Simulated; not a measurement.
# Electron bands of BaTiO₃

BaTiO₃ in the tetragonal space group P4mm; a = 4.000 Å and c = 4.018 Å. These bands were calculated with the r²SCAN functional (a plane-wave cutoff of 500 eV and 6 × 6 × 6 k-points). Dots are the computed points. Zero is the top of the valence band.

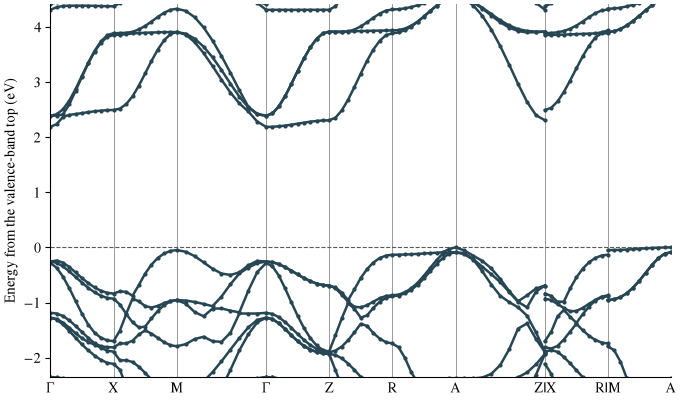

On the lines shown, the highest filled state is at A, the lowest empty one at Γ. That makes an indirect gap of 2.19 eV. Vertical transitions start at 2.44 eV, at Γ. Spin–orbit coupling isn't included.

| point | highest filled (eV) | lowest empty (eV) | difference (eV) |
| --- | --- | --- | --- |
| Γ | −0.26 | 2.19 | 2.44 |
| X | −0.84 | 2.49 | 3.33 |
| M | −0.05 | 3.91 | 3.96 |
| Z | −0.69 | 2.31 | 3.00 |
| R | −0.13 | 3.89 | 4.02 |
| A | 0.00 | 4.54 | 4.54 |

Some of these levels lie outside the frame of the plot.

Run time: 4.9 s on 1 × NVIDIA H100 80GB HBM3 (shared by up to 6 runs) with 2 threads of AMD EPYC 7R13 (Zen 3), shared host (SCF and bands, r2SCAN, BaTiO3, 5 atoms, k-mesh 6×6×6, cutoff 500 eV).
